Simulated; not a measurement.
**AlH₄ (doublet): PBE, r2SCAN, PBE0 over a scan of the distance Al1–H4 along a hydrogen transfer, cc-pVDZ**

Aim: run AlH₄ (doublet) with these functionals over a scan of the distance Al1–H4 along a hydrogen transfer, and hold them against the top wave-function level at the same points.

Method: cc-pVDZ, all electrons in the functionals; program: unnamed code, Gaussian basis.

To be run: PBE, r2SCAN, PBE0, at 1.475 Å; 1.586 Å; 1.685 Å; 1.784 Å; 1.883 Å; 1.982 Å; 2.081 Å; 2.180 Å; 2.279 Å.

8 further runs of the same task are left out: 8 for a known fault of the program.

### 1 The geometry

The geometry derives from fragments relaxed apart (PBE0/def2-TZVP) and kept rigid, so it is no stationary point. A hydrogen atom is moved between rigid fragments.

5 atoms, charge 0, spin multiplicity 2.

Atoms are counted from 1 here; the program's logs count them from 0.

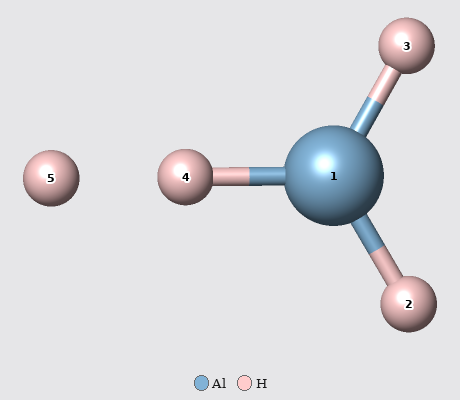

The structure; aluminium light blue, hydrogen pink; atoms are numbered from 1 in the order of the file.

Geometry (Å):

```tsv
atom	x (Å)	y (Å)	z (Å)
Al1	-0.09828	0.00000	0.00000
H2	-0.89121	1.37338	0.00000
H3	-0.89120	-1.37338	0.00000
H4	1.48757	0.00000	0.00000
H5	2.92572	0.00000	0.00000
```

No dispersion term is added.

The geometry shown and the zero of energy belong to the point 1.586 Å. The yardstick, FCI, and other wave-function levels (R restricted, U unrestricted, valence and pair active spaces) come from earlier runs.

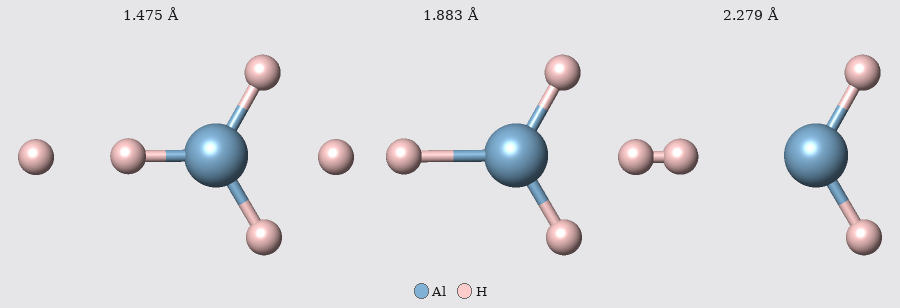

Three points of the scan; sticks are drawn by distance.

### 2 PBE, 1.475 Å

in.yaml reads:

```yaml
crystal:
  periodic: [false, false, false]
  atoms:
    - {symbol: Al, position_ang: [-0.094678, 0.000000, 0.000000]}
    - {symbol: H, position_ang: [-0.887602, 1.373384, 0.000000]}
    - {symbol: H, position_ang: [-0.887602, -1.373384, 0.000000]}
    - {symbol: H, position_ang: [1.380322, 0.000000, 0.000000]}
    - {symbol: H, position_ang: [2.929322, 0.000000, 0.000000]}
basis:
  gaussian: {orbitals: cc-pVDZ}
magnetization: {spin_polarized: true, initial_magnetization: 1}
hamiltonian: {xc: {name: PBE}}
output: {orbitals: {seedname: orbitals}}
```

Command:

```console
$ dft run in.yaml --threads 1 --pin off --events-out ev --progress --plain --max-ram 2816MiB --backend cpu
```

The program printed:

```text
Functional definition: PBE
  name "PBE"
  cite "Perdew, Burke & Ernzerhof, Phys. Rev. Lett. 77, 3865 (1996) doi:10.1103/PhysRevLett.77.3865"
  parent pbe
  parameter kappa = 0.804
  parameter beta = 0.06672455060314922
  exchange = pbe_x(kappa = kappa, mu = beta*pi^2/3)
  correlation = pbe_c(beta = beta)
485 factors; their error is unknown
mean field evaluation 1: about -6653.0259 eV, gradient 1.0e1 eV
mean field evaluation 2: about -6653.7527 eV, gradient 4.5e0 eV
mean field evaluation 4: about -6653.9596 eV, gradient 1.5e-1 eV
mean field evaluation 8: about -6653.9363 eV, gradient 1.2e-2 eV
mean field -6653.93633044 eV, -244.5276499435 hartree, gradient 4.1e-5 eV, S^2 0.751734; 0 other end points of the search recorded, 0 dependent functions left out
reference -6653.93637382 eV, -244.5276515380 hartree; 9, 8 occupied and 29, 30 virtual orbitals, 485 factors
Total energy: -6653.93637382 eV, -244.5276515380 hartree
```

It took 0.7 s on 1 thread of AMD EPYC 7R13, shared host.

From the report: ⟨S²⟩ of the determinant 0.752 (pure doublet: 0.75).

### 3 PBE, 1.586 Å

in.yaml reads:

```yaml
crystal:
  periodic: [false, false, false]
  atoms:
    - {symbol: Al, position_ang: [-0.098281, 0.000000, 0.000000]}
    - {symbol: H, position_ang: [-0.891205, 1.373384, 0.000000]}
    - {symbol: H, position_ang: [-0.891204, -1.373384, 0.000000]}
    - {symbol: H, position_ang: [1.487567, 0.000000, 0.000000]}
    - {symbol: H, position_ang: [2.925719, 0.000000, 0.000000]}
basis:
  gaussian: {orbitals: cc-pVDZ}
magnetization: {spin_polarized: true, initial_magnetization: 1}
hamiltonian: {xc: {name: PBE}}
output: {orbitals: {seedname: orbitals}}
```

The command is unchanged.

The program printed, cut to the lines that bear on the results:

```text
Functional definition: PBE
  name "PBE"
  cite "Perdew, Burke & Ernzerhof, Phys. Rev. Lett. 77, 3865 (1996) doi:10.1103/PhysRevLett.77.3865"
  parent pbe
[...]
485 factors; their error is unknown
[...]
mean field -6654.12162936 eV, -244.5344595535 hartree, gradient 1.1e-5 eV, S^2 0.752888; 0 other end points of the search recorded, 0 dependent functions left out
reference -6654.12167267 eV, -244.5344611451 hartree; 9, 8 occupied and 29, 30 virtual orbitals, 485 factors
Total energy: -6654.12167267 eV, -244.5344611451 hartree
```

Run time: 0.79 s. Hardware: 1 thread of AMD EPYC 7R13, shared host.

From the report: ⟨S²⟩ of the determinant 0.753 (pure doublet: 0.75).

### 4 PBE, 1.685 Å

in.yaml reads:

```yaml
crystal:
  periodic: [false, false, false]
  atoms:
    - {symbol: Al, position_ang: [-0.101503, 0.000000, 0.000000]}
    - {symbol: H, position_ang: [-0.894427, 1.373384, 0.000000]}
    - {symbol: H, position_ang: [-0.894427, -1.373384, 0.000000]}
    - {symbol: H, position_ang: [1.583497, 0.000000, 0.000000]}
    - {symbol: H, position_ang: [2.922497, 0.000000, 0.000000]}
basis:
  gaussian: {orbitals: cc-pVDZ}
magnetization: {spin_polarized: true, initial_magnetization: 1}
hamiltonian: {xc: {name: PBE}}
output: {orbitals: {seedname: orbitals}}
```

The command is unchanged.

The program printed, cut to the lines that bear on the results:

```text
Functional definition: PBE
  name "PBE"
  cite "Perdew, Burke & Ernzerhof, Phys. Rev. Lett. 77, 3865 (1996) doi:10.1103/PhysRevLett.77.3865"
  parent pbe
[...]
485 factors; their error is unknown
[...]
mean field -6654.19874767 eV, -244.5372935988 hartree, gradient 1.8e-5 eV, S^2 0.754404; 0 other end points of the search recorded, 0 dependent functions left out
reference -6654.19879089 eV, -244.5372951873 hartree; 9, 8 occupied and 29, 30 virtual orbitals, 485 factors
Total energy: -6654.19879089 eV, -244.5372951873 hartree
```

It took 0.51 s on 1 thread of AMD EPYC 7R13, shared host.

From the report: ⟨S²⟩ of the determinant 0.754 (pure doublet: 0.75).

From 1.586 Å: -0.077 eV.

### 5 PBE, 1.784 Å

in.yaml reads:

```yaml
crystal:
  periodic: [false, false, false]
  atoms:
    - {symbol: Al, position_ang: [-0.104721, 0.000000, 0.000000]}
    - {symbol: H, position_ang: [-0.897645, 1.373384, 0.000000]}
    - {symbol: H, position_ang: [-0.897644, -1.373384, 0.000000]}
    - {symbol: H, position_ang: [1.679279, 0.000000, 0.000000]}
    - {symbol: H, position_ang: [2.919279, 0.000000, 0.000000]}
basis:
  gaussian: {orbitals: cc-pVDZ}
magnetization: {spin_polarized: true, initial_magnetization: 1}
hamiltonian: {xc: {name: PBE}}
output: {orbitals: {seedname: orbitals}}
```

Same command.

The program printed, cut to the lines that bear on the results:

```text
Functional definition: PBE
  name "PBE"
  cite "Perdew, Burke & Ernzerhof, Phys. Rev. Lett. 77, 3865 (1996) doi:10.1103/PhysRevLett.77.3865"
  parent pbe
[...]
485 factors; their error is unknown
[...]
mean field -6654.25901080 eV, -244.5395082280 hartree, gradient 2.4e-5 eV, S^2 0.755930; 3 other end points of the search recorded, 0 dependent functions left out
reference -6654.25905388 eV, -244.5395098113 hartree; 9, 8 occupied and 29, 30 virtual orbitals, 485 factors
Total energy: -6654.25905388 eV, -244.5395098113 hartree
```

It took 1.3 s on 1 thread of AMD EPYC 7R13, shared host.

From the report: ⟨S²⟩ of the determinant 0.756 (pure doublet: 0.75).

From 1.586 Å: -0.137 eV.

### 6 PBE, 1.883 Å

in.yaml reads:

```yaml
crystal:
  periodic: [false, false, false]
  atoms:
    - {symbol: Al, position_ang: [-0.107938, 0.000000, 0.000000]}
    - {symbol: H, position_ang: [-0.900862, 1.373384, 0.000000]}
    - {symbol: H, position_ang: [-0.900862, -1.373384, 0.000000]}
    - {symbol: H, position_ang: [1.775062, 0.000000, 0.000000]}
    - {symbol: H, position_ang: [2.916062, 0.000000, 0.000000]}
basis:
  gaussian: {orbitals: cc-pVDZ}
magnetization: {spin_polarized: true, initial_magnetization: 1}
hamiltonian: {xc: {name: PBE}}
output: {orbitals: {seedname: orbitals}}
```

Launched as before.

The program printed, cut to the lines that bear on the results:

```text
Functional definition: PBE
  name "PBE"
  cite "Perdew, Burke & Ernzerhof, Phys. Rev. Lett. 77, 3865 (1996) doi:10.1103/PhysRevLett.77.3865"
  parent pbe
[...]
485 factors; their error is unknown
[...]
mean field -6654.35162805 eV, -244.5429118494 hartree, gradient 2.9e-5 eV, S^2 0.756466; 3 other end points of the search recorded, 0 dependent functions left out
reference -6654.35167084 eV, -244.5429134220 hartree; 9, 8 occupied and 29, 30 virtual orbitals, 485 factors
Total energy: -6654.35167084 eV, -244.5429134220 hartree
```

Run time: 1 s. Hardware: 1 thread of AMD EPYC 7R13, shared host.

From the report: ⟨S²⟩ of the determinant 0.756 (pure doublet: 0.75).

From 1.586 Å: -0.230 eV.

### 7 PBE, 1.982 Å

in.yaml reads:

```yaml
crystal:
  periodic: [false, false, false]
  atoms:
    - {symbol: Al, position_ang: [-0.111156, 0.000000, 0.000000]}
    - {symbol: H, position_ang: [-0.904080, 1.373384, 0.000000]}
    - {symbol: H, position_ang: [-0.904079, -1.373384, 0.000000]}
    - {symbol: H, position_ang: [1.870844, 0.000000, 0.000000]}
    - {symbol: H, position_ang: [2.912844, 0.000000, 0.000000]}
basis:
  gaussian: {orbitals: cc-pVDZ}
magnetization: {spin_polarized: true, initial_magnetization: 1}
hamiltonian: {xc: {name: PBE}}
output: {orbitals: {seedname: orbitals}}
```

Same command.

The program printed, cut to the lines that bear on the results:

```text
Functional definition: PBE
  name "PBE"
  cite "Perdew, Burke & Ernzerhof, Phys. Rev. Lett. 77, 3865 (1996) doi:10.1103/PhysRevLett.77.3865"
  parent pbe
[...]
485 factors; their error is unknown
[...]
mean field -6654.49919135 eV, -244.5483347006 hartree, gradient 2.6e-5 eV, S^2 0.755463; 3 other end points of the search recorded, 0 dependent functions left out
reference -6654.49923360 eV, -244.5483362532 hartree; 9, 8 occupied and 29, 30 virtual orbitals, 485 factors
Total energy: -6654.49923360 eV, -244.5483362532 hartree
```

Wall time 1 s (1 thread of AMD EPYC 7R13, shared host).

From the report: ⟨S²⟩ of the determinant 0.755 (pure doublet: 0.75).

From 1.586 Å: -0.378 eV.

### 8 PBE, 2.081 Å

in.yaml reads:

```yaml
crystal:
  periodic: [false, false, false]
  atoms:
    - {symbol: Al, position_ang: [-0.114373, 0.000000, 0.000000]}
    - {symbol: H, position_ang: [-0.907297, 1.373384, 0.000000]}
    - {symbol: H, position_ang: [-0.907297, -1.373384, 0.000000]}
    - {symbol: H, position_ang: [1.966627, 0.000000, 0.000000]}
    - {symbol: H, position_ang: [2.909627, 0.000000, 0.000000]}
basis:
  gaussian: {orbitals: cc-pVDZ}
magnetization: {spin_polarized: true, initial_magnetization: 1}
hamiltonian: {xc: {name: PBE}}
output: {orbitals: {seedname: orbitals}}
```

The command is unchanged.

The program printed, cut to the lines that bear on the results:

```text
Functional definition: PBE
  name "PBE"
  cite "Perdew, Burke & Ernzerhof, Phys. Rev. Lett. 77, 3865 (1996) doi:10.1103/PhysRevLett.77.3865"
  parent pbe
[...]
485 factors; their error is unknown
[...]
mean field -6654.68394753 eV, -244.5551243649 hartree, gradient 2.3e-5 eV, S^2 0.753714; 3 other end points of the search recorded, 0 dependent functions left out
reference -6654.68398899 eV, -244.5551258885 hartree; 9, 8 occupied and 29, 30 virtual orbitals, 485 factors
Total energy: -6654.68398899 eV, -244.5551258885 hartree
```

It took 1 s on 1 thread of AMD EPYC 7R13, shared host.

From the report: ⟨S²⟩ of the determinant 0.754 (pure doublet: 0.75).

From 1.586 Å: -0.562 eV.

### 9 PBE, 2.180 Å

in.yaml reads:

```yaml
crystal:
  periodic: [false, false, false]
  atoms:
    - {symbol: Al, position_ang: [-0.117591, 0.000000, 0.000000]}
    - {symbol: H, position_ang: [-0.910515, 1.373384, 0.000000]}
    - {symbol: H, position_ang: [-0.910514, -1.373384, 0.000000]}
    - {symbol: H, position_ang: [2.062409, 0.000000, 0.000000]}
    - {symbol: H, position_ang: [2.906409, 0.000000, 0.000000]}
basis:
  gaussian: {orbitals: cc-pVDZ}
magnetization: {spin_polarized: true, initial_magnetization: 1}
hamiltonian: {xc: {name: PBE}}
output: {orbitals: {seedname: orbitals}}
```

Launched as before.

The program printed, cut to the lines that bear on the results:

```text
Functional definition: PBE
  name "PBE"
  cite "Perdew, Burke & Ernzerhof, Phys. Rev. Lett. 77, 3865 (1996) doi:10.1103/PhysRevLett.77.3865"
  parent pbe
[...]
485 factors; their error is unknown
[...]
mean field -6654.84000158 eV, -244.5608592457 hartree, gradient 3.2e-5 eV, S^2 0.752307; 0 other end points of the search recorded, 0 dependent functions left out
reference -6654.84004228 eV, -244.5608607411 hartree; 9, 8 occupied and 29, 30 virtual orbitals, 485 factors
Total energy: -6654.84004228 eV, -244.5608607411 hartree
```

Wall time 0.61 s (1 thread of AMD EPYC 7R13, shared host).

From the report: ⟨S²⟩ of the determinant 0.752 (pure doublet: 0.75).

From 1.586 Å: -0.718 eV.

### 10 PBE, 2.279 Å

in.yaml reads:

```yaml
crystal:
  periodic: [false, false, false]
  atoms:
    - {symbol: Al, position_ang: [-0.120808, 0.000000, 0.000000]}
    - {symbol: H, position_ang: [-0.913732, 1.373384, 0.000000]}
    - {symbol: H, position_ang: [-0.913732, -1.373384, 0.000000]}
    - {symbol: H, position_ang: [2.158192, 0.000000, 0.000000]}
    - {symbol: H, position_ang: [2.903192, 0.000000, 0.000000]}
basis:
  gaussian: {orbitals: cc-pVDZ}
magnetization: {spin_polarized: true, initial_magnetization: 1}
hamiltonian: {xc: {name: PBE}}
output: {orbitals: {seedname: orbitals}}
```

The command is unchanged.

The program printed, cut to the lines that bear on the results:

```text
Functional definition: PBE
  name "PBE"
  cite "Perdew, Burke & Ernzerhof, Phys. Rev. Lett. 77, 3865 (1996) doi:10.1103/PhysRevLett.77.3865"
  parent pbe
[...]
485 factors; their error is unknown
[...]
mean field -6654.84593694 eV, -244.5610773661 hartree, gradient 1.6e-5 eV, S^2 0.751547; 0 other end points of the search recorded, 0 dependent functions left out
reference -6654.84597717 eV, -244.5610788445 hartree; 9, 8 occupied and 29, 30 virtual orbitals, 485 factors
Total energy: -6654.84597717 eV, -244.5610788445 hartree
```

Wall time 0.61 s (1 thread of AMD EPYC 7R13, shared host).

From the report: ⟨S²⟩ of the determinant 0.752 (pure doublet: 0.75).

From 1.586 Å: -0.724 eV.

### 11 r2SCAN, 1.475 Å

in.yaml reads:

```yaml
crystal:
  periodic: [false, false, false]
  atoms:
    - {symbol: Al, position_ang: [-0.094678, 0.000000, 0.000000]}
    - {symbol: H, position_ang: [-0.887602, 1.373384, 0.000000]}
    - {symbol: H, position_ang: [-0.887602, -1.373384, 0.000000]}
    - {symbol: H, position_ang: [1.380322, 0.000000, 0.000000]}
    - {symbol: H, position_ang: [2.929322, 0.000000, 0.000000]}
basis:
  gaussian: {orbitals: cc-pVDZ}
magnetization: {spin_polarized: true, initial_magnetization: 1}
hamiltonian: {xc: {name: r2SCAN}}
output: {forces: true}
```

Same command.

The program printed:

```text
Functional definition: r2SCAN
  name "r2SCAN"
  cite "Furness, Kaplan, Ning, Perdew & Sun, J. Phys. Chem. Lett. 11, 8208 (2020) doi:10.1021/acs.jpclett.0c02405"
  cite "Furness, Kaplan, Ning, Perdew & Sun, J. Phys. Chem. Lett. 11, 9248 (2020) doi:10.1021/acs.jpclett.0c03077"
  parent r2scan
  parameter k0 = 0.174
  parameter k1 = 0.065
  parameter a1 = 4.9479
  exchange = r2scan_x(k0 = k0, k1 = k1, a1 = a1)
  correlation = r2scan_c
485 factors; their error is unknown
mean field evaluation 1: about -6656.6881 eV, gradient 8.1e0 eV
mean field evaluation 2: about -6657.2266 eV, gradient 2.8e0 eV
mean field evaluation 4: about -6657.2965 eV, gradient 1.1e-1 eV
mean field evaluation 8: about -6657.2739 eV, gradient 1.1e-2 eV
mean field -6657.27392236 eV, -244.6503041844 hartree, gradient 2.9e-5 eV, S^2 0.753093; 0 other end points of the search recorded, 0 dependent functions left out
the calculation of the forces begins
reference -6657.27393746 eV, -244.6503047393 hartree; 9, 8 occupied and 29, 30 virtual orbitals, 485 factors
Total energy: -6657.27393746 eV, -244.6503047393 hartree
Atom 0 at    -0.094678     0.000000     0.000000 Å, force    -2.271090     0.000000     0.000000 eV/Å
Atom 1 at    -0.887602     1.373384     0.000000 Å, force    -0.062086     0.107106     0.000000 eV/Å
Atom 2 at    -0.887602    -1.373384     0.000000 Å, force    -0.062086    -0.107106     0.000000 eV/Å
Atom 3 at     1.380322     0.000000     0.000000 Å, force     2.303666    -0.000000    -0.000000 eV/Å
Atom 4 at     2.929322     0.000000     0.000000 Å, force     0.091596     0.000000     0.000000 eV/Å
Dipole moment:    -0.096365    -0.000000     0.000000 e Å
```

It took 1.3 s on 1 thread of AMD EPYC 7R13, shared host.

From the report: ⟨S²⟩ of the determinant 0.753 (pure doublet: 0.75).

### 12 r2SCAN, 1.586 Å

in.yaml reads:

```yaml
crystal:
  periodic: [false, false, false]
  atoms:
    - {symbol: Al, position_ang: [-0.098281, 0.000000, 0.000000]}
    - {symbol: H, position_ang: [-0.891205, 1.373384, 0.000000]}
    - {symbol: H, position_ang: [-0.891204, -1.373384, 0.000000]}
    - {symbol: H, position_ang: [1.487567, 0.000000, 0.000000]}
    - {symbol: H, position_ang: [2.925719, 0.000000, 0.000000]}
basis:
  gaussian: {orbitals: cc-pVDZ}
magnetization: {spin_polarized: true, initial_magnetization: 1}
hamiltonian: {xc: {name: r2SCAN}}
```

Same command.

The program printed, cut to the lines that bear on the results:

```text
Functional definition: r2SCAN
  name "r2SCAN"
  cite "Furness, Kaplan, Ning, Perdew & Sun, J. Phys. Chem. Lett. 11, 8208 (2020) doi:10.1021/acs.jpclett.0c02405"
  cite "Furness, Kaplan, Ning, Perdew & Sun, J. Phys. Chem. Lett. 11, 9248 (2020) doi:10.1021/acs.jpclett.0c03077"
  parent r2scan
[...]
485 factors; their error is unknown
[...]
mean field -6657.43889502 eV, -244.6563668177 hartree, gradient 4.0e-5 eV, S^2 0.755085; 0 other end points of the search recorded, 0 dependent functions left out
reference -6657.43891009 eV, -244.6563673716 hartree; 9, 8 occupied and 29, 30 virtual orbitals, 485 factors
Total energy: -6657.43891009 eV, -244.6563673716 hartree
```

Wall time 1.1 s (1 thread of AMD EPYC 7R13, shared host).

From the report: ⟨S²⟩ of the determinant 0.755 (pure doublet: 0.75).

### 13 r2SCAN, 1.685 Å

in.yaml reads:

```yaml
crystal:
  periodic: [false, false, false]
  atoms:
    - {symbol: Al, position_ang: [-0.101503, 0.000000, 0.000000]}
    - {symbol: H, position_ang: [-0.894427, 1.373384, 0.000000]}
    - {symbol: H, position_ang: [-0.894427, -1.373384, 0.000000]}
    - {symbol: H, position_ang: [1.583497, 0.000000, 0.000000]}
    - {symbol: H, position_ang: [2.922497, 0.000000, 0.000000]}
basis:
  gaussian: {orbitals: cc-pVDZ}
magnetization: {spin_polarized: true, initial_magnetization: 1}
hamiltonian: {xc: {name: r2SCAN}}
output: {forces: true}
```

Same command.

The program printed:

```text
Functional definition: r2SCAN
  name "r2SCAN"
  cite "Furness, Kaplan, Ning, Perdew & Sun, J. Phys. Chem. Lett. 11, 8208 (2020) doi:10.1021/acs.jpclett.0c02405"
  cite "Furness, Kaplan, Ning, Perdew & Sun, J. Phys. Chem. Lett. 11, 9248 (2020) doi:10.1021/acs.jpclett.0c03077"
  parent r2scan
  parameter k0 = 0.174
  parameter k1 = 0.065
  parameter a1 = 4.9479
  exchange = r2scan_x(k0 = k0, k1 = k1, a1 = a1)
  correlation = r2scan_c
485 factors; their error is unknown
mean field evaluation 1: about -6656.8717 eV, gradient 8.0e0 eV
mean field evaluation 2: about -6657.4082 eV, gradient 3.3e0 eV
mean field evaluation 4: about -6657.5114 eV, gradient 2.4e-1 eV
mean field evaluation 8: about -6657.4887 eV, gradient 2.9e-3 eV
mean field -6657.48867671 eV, -244.6581962612 hartree, gradient 6.3e-5 eV, S^2 0.758037; 0 other end points of the search recorded, 0 dependent functions left out
the calculation of the forces begins
reference -6657.48869179 eV, -244.6581968156 hartree; 9, 8 occupied and 29, 30 virtual orbitals, 485 factors
Total energy: -6657.48869179 eV, -244.6581968156 hartree
Atom 0 at    -0.101503     0.000000     0.000000 Å, force     0.105072     0.000000     0.000000 eV/Å
Atom 1 at    -0.894427     1.373384     0.000000 Å, force    -0.045299     0.122065     0.000000 eV/Å
Atom 2 at    -0.894427    -1.373384     0.000000 Å, force    -0.045299    -0.122065    -0.000000 eV/Å
Atom 3 at     1.583497     0.000000     0.000000 Å, force     0.286452    -0.000000    -0.000000 eV/Å
Atom 4 at     2.922497     0.000000     0.000000 Å, force    -0.300925    -0.000000     0.000000 eV/Å
Dipole moment:    -0.155538    -0.000000     0.000000 e Å
```

Wall time 1.3 s (1 thread of AMD EPYC 7R13, shared host).

From the report: ⟨S²⟩ of the determinant 0.758 (pure doublet: 0.75).

From 1.586 Å: -0.050 eV.

### 14 r2SCAN, 1.784 Å

in.yaml reads:

```yaml
crystal:
  periodic: [false, false, false]
  atoms:
    - {symbol: Al, position_ang: [-0.104721, 0.000000, 0.000000]}
    - {symbol: H, position_ang: [-0.897645, 1.373384, 0.000000]}
    - {symbol: H, position_ang: [-0.897644, -1.373384, 0.000000]}
    - {symbol: H, position_ang: [1.679279, 0.000000, 0.000000]}
    - {symbol: H, position_ang: [2.919279, 0.000000, 0.000000]}
basis:
  gaussian: {orbitals: cc-pVDZ}
magnetization: {spin_polarized: true, initial_magnetization: 1}
hamiltonian: {xc: {name: r2SCAN}}
```

Launched as before.

The program printed, cut to the lines that bear on the results:

```text
Functional definition: r2SCAN
  name "r2SCAN"
  cite "Furness, Kaplan, Ning, Perdew & Sun, J. Phys. Chem. Lett. 11, 8208 (2020) doi:10.1021/acs.jpclett.0c02405"
  cite "Furness, Kaplan, Ning, Perdew & Sun, J. Phys. Chem. Lett. 11, 9248 (2020) doi:10.1021/acs.jpclett.0c03077"
  parent r2scan
[...]
485 factors; their error is unknown
[...]
mean field -6657.51741932 eV, -244.6592525328 hartree, gradient 6.4e-5 eV, S^2 0.761726; 0 other end points of the search recorded, 0 dependent functions left out
reference -6657.51743449 eV, -244.6592530900 hartree; 9, 8 occupied and 29, 30 virtual orbitals, 485 factors
Total energy: -6657.51743449 eV, -244.6592530900 hartree
```

Run time: 1.2 s. Hardware: 1 thread of AMD EPYC 7R13, shared host.

From the report: ⟨S²⟩ of the determinant 0.762 (pure doublet: 0.75).

From 1.586 Å: -0.079 eV.

(Continued in part 2 of 3.)
